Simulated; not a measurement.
**Run report: CH$_{4}$Cl$_{2}$Si, geometry relaxation**

System: CH$_{4}$Cl$_{2}$Si.
Method: RKS PBE0-D4/def2-TZVP.

Figures and captions count atoms from 1; the log counts them from 0 in places.

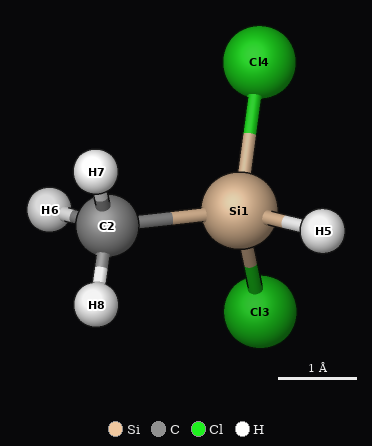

Fig. 1: The input geometry (ball-and-stick view, seen at a tilt; atoms are numbered from 1 in the order of the input). Bond lengths as drawn: Cl–Si 2.05 Å, C–H 1.09 Å, C–Si 1.85 Å and H–Si 1.48 Å.

## The input
```yaml
crystal:
  periodic: [false, false, false]
  atoms:
    - {symbol: Si, position_ang: [0.108122, 0.899711, -0.781622]}
    - {symbol: C, position_ang: [1.225658, -0.302785, 0.064215]}
    - {symbol: Cl, position_ang: [-1.279080, -0.110545, -1.902215]}
    - {symbol: Cl, position_ang: [-0.876192, 2.033516, 0.613323]}
    - {symbol: H, position_ang: [0.814288, 1.829367, -1.687027]}
    - {symbol: H, position_ang: [0.650209, -0.961296, 0.717623]}
    - {symbol: H, position_ang: [1.964191, 0.230800, 0.667130]}
    - {symbol: H, position_ang: [1.749114, -0.913303, -0.675318]}
basis:
  gaussian: {orbitals: def2-TZVP}
hamiltonian: {xc: pbe0, dispersion: d4}
relax: {f_tol: 0.005, max_steps: 200}
```

Machine: 4 threads of AMD EPYC, 15 GiB of memory available, shared host.

Run as:
```bash
dft run in.yaml --threads 4 --pin off --events-out ev --progress --plain --max-ram 9574MiB
```

## The program's output
```
Functional definition: PBE0
  name "PBE0"
  cite "Adamo & Barone, J. Chem. Phys. 110, 6158 (1999) doi:10.1063/1.478522"
  cite "Perdew, Burke & Ernzerhof, Phys. Rev. Lett. 77, 3865 (1996) doi:10.1103/PhysRevLett.77.3865"
  parent pbe
  parameter a = 0.25
  parameter kappa = 0.804
  parameter beta = 0.06672455060314922
  exchange = (1 - a)*pbe_x(kappa = kappa, mu = beta*pi^2/3) + a*exact_x
  correlation = pbe_c(beta = beta)
1160 factors; their error is unknown
mean field evaluation 1: about -34011.8977 eV, gradient 4.8e1 eV
mean field evaluation 2: about -34010.3725 eV, gradient 5.0e1 eV
mean field evaluation 4: about -34016.9338 eV, gradient 2.2e0 eV
mean field evaluation 8: about -34016.9475 eV, gradient 1.5e-2 eV
mean field evaluation 16: about -34017.0508 eV, gradient 5.6e-5 eV
mean field -34017.05079920 eV, -1250.1035592855 hartree, gradient 5.6e-5 eV, S^2 0.000000; 0 other end points of the search recorded, 0 dependent functions left out
the calculation of the forces begins
reference -34017.05082866 eV, -1250.1035603682 hartree; 29, 29 occupied and 137, 137 virtual orbitals, 1160 factors
relax step   1: F+E_penalty+E_count = -34017.22730134 eV  Δ(F+E_penalty+E_count) = +0.000e0 eV  max|allowed force component| = 2.410e-2 eV/Å  Δτ_max = 0.0000 Å  (26 SCF iters, accepted)
these checks for a lower state are left out or cut short: starts, cluster_reference, orbital_swaps, neighbouring_geometries, increment
1160 factors; their error is unknown
mean field -34017.05083015 eV, -1250.1035604227 hartree, gradient 7.0e-6 eV, S^2 0.000000; 0 other end points of the search recorded, 0 dependent functions left out
the calculation of the forces begins
reference -34017.05085961 eV, -1250.1035615054 hartree; 29, 29 occupied and 137, 137 virtual orbitals, 1160 factors
relax step   2: F+E_penalty+E_count = -34017.22732082 eV  Δ(F+E_penalty+E_count) = -1.948e-5 eV  max|allowed force component| = 2.956e-3 eV/Å  Δτ_max = 0.0023 Å  (23 SCF iters, accepted)
1160 factors; their error is unknown
mean field evaluation 32: about -34016.9474 eV, gradient 1.4e-1 eV
mean field -34017.05083015 eV, -1250.1035604227 hartree, gradient 8.4e-6 eV, S^2 0.000000; 1 other end points of the search recorded, 0 dependent functions left out
the calculation of the forces begins
reference -34017.05085961 eV, -1250.1035615054 hartree; 29, 29 occupied and 137, 137 virtual orbitals, 1160 factors
Total energy: -34017.22735029 eV, -1250.1100474182 hartree
Atom 0 at     0.106638     0.899792    -0.781468 Å, force     0.000452     0.002708    -0.002714 eV/Å
Atom 1 at     1.225022    -0.302464     0.064046 Å, force     0.000788    -0.001306     0.001064 eV/Å
Atom 2 at    -1.277762    -0.111761    -1.903633 Å, force    -0.000484     0.002752     0.002882 eV/Å
Atom 3 at    -0.874501     2.034465     0.614564 Å, force    -0.001370    -0.002197    -0.002956 eV/Å
Atom 4 at     0.814171     1.828670    -1.686501 Å, force    -0.000408     0.000206     0.000035 eV/Å
Atom 5 at     0.650621    -0.961579     0.717802 Å, force     0.001625    -0.001717     0.001215 eV/Å
Atom 6 at     1.963585     0.231196     0.666831 Å, force    -0.000282    -0.000057     0.000433 eV/Å
Atom 7 at     1.748536    -0.912853    -0.675532 Å, force    -0.000320    -0.000388     0.000042 eV/Å
Dipole moment:     0.387334    -0.144371     0.061050 e Å
```

## Trajectory as extended XYZ (Å, eV, eV/Å), 2 frames, from step=1 to step=2
```
8
Properties=species:S:1:pos:R:3:forces:R:3 step=1 energy=-34017.22730
Si    0.1081    0.8997   -0.7816   -0.0241   0.0079  -0.0046
C     1.2257   -0.3028    0.0642    0.0031   0.0013  -0.0015
Cl   -1.2791   -0.1105   -1.9022    0.0088   0.0009   0.0013
Cl   -0.8762    2.0335    0.6133    0.0074  -0.0016  -0.0014
H     0.8143    1.8294   -1.6870    0.0024  -0.0028   0.0018
H     0.6502   -0.9613    0.7176    0.0032  -0.0026   0.0017
H     1.9642    0.2308    0.6671   -0.0005  -0.0019   0.0010
H     1.7491   -0.9133   -0.6753   -0.0003  -0.0013   0.0017
8
Properties=species:S:1:pos:R:3:forces:R:3 step=2 energy=-34017.22732
Si    0.1066    0.8998   -0.7815    0.0005   0.0027  -0.0027
C     1.2250   -0.3025    0.0640    0.0008  -0.0013   0.0011
Cl   -1.2778   -0.1118   -1.9036   -0.0005   0.0028   0.0029
Cl   -0.8745    2.0345    0.6146   -0.0014  -0.0022  -0.0030
H     0.8142    1.8287   -1.6865   -0.0004   0.0002   0.0000
H     0.6506   -0.9616    0.7178    0.0016  -0.0017   0.0012
H     1.9636    0.2312    0.6668   -0.0003  -0.0001   0.0004
H     1.7485   -0.9129   -0.6755   -0.0003  -0.0004   0.0000
```

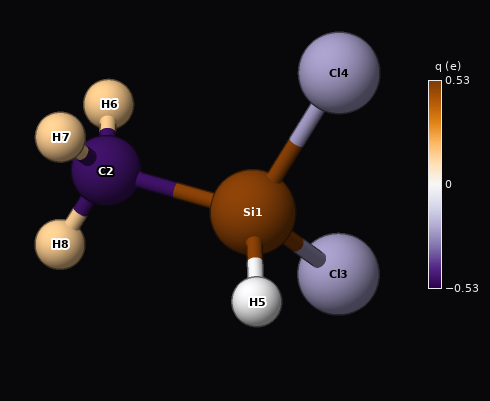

Fig. 2: Mulliken charges, as the colour of each atom (ball-and-stick view, seen at a tilt; atoms are numbered from 1 in the order of the input). By element: Si +0.50, C −0.48, Cl −0.23 and H −0.01 to +0.15 e.

## Key numbers

| quantity | value |
| --- | --- |
| outcome | converged |
| total energy | −34017.2274 eV |
| mean-field energy | −34017.0509 eV |
| dispersion energy | −0.1765 eV |
| SCF solution under orbital rotations | stable |
| largest force (length of the vector) at the end | 0.004 eV/Å |
| dipole moment | 2.01 D |
| wall time | 2.4 s (CPU time 8.7 s) |
| peak memory | 0.55 GiB |
